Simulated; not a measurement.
# Relaxation around Bi on the C site in Be₂C

Bi on the C site in Be₂C, a crystal with space group Fm3̄m: charge state −1, in a supercell of 36 atoms whose total spin moment was set to 2 μB. The atoms were relaxed with LDA.

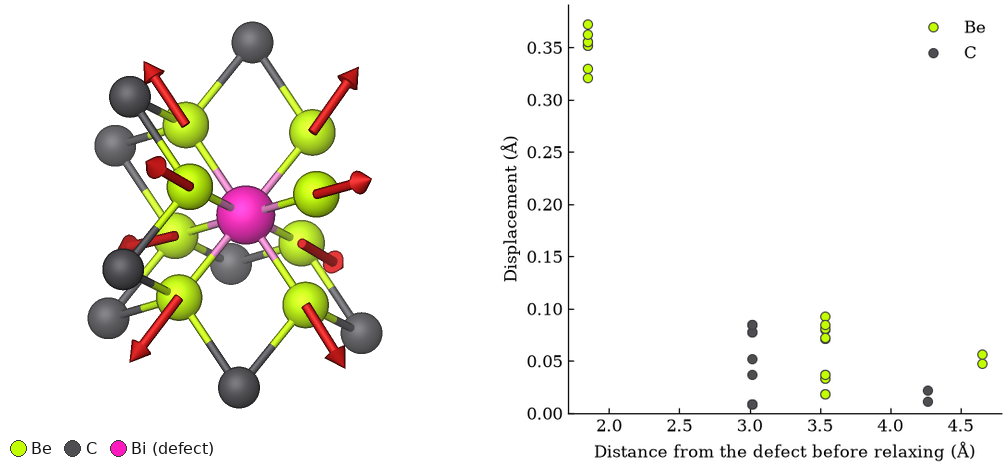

Left: the surroundings of the defect before relaxing, with arrows 4 times as long as the displacements. Right: how far each other atom moves.

The nearest neighbours of the Bi atom are eight Be. Their distance from it grows from 1.85 to 2.20 Å on average. The largest displacement of another atom is 0.37 Å; beyond 3.0 Å, half the shortest distance between a defect and its periodic image, no atom moves by more than 0.10 Å.

The run (relaxation of atoms, LDA, spin-polarised, Be24BiC11, 36 atoms, charge -1, k-mesh 2×2×2, cutoff 420 eV) took 34 s on 4 threads of Arm Neoverse V2, shared host.
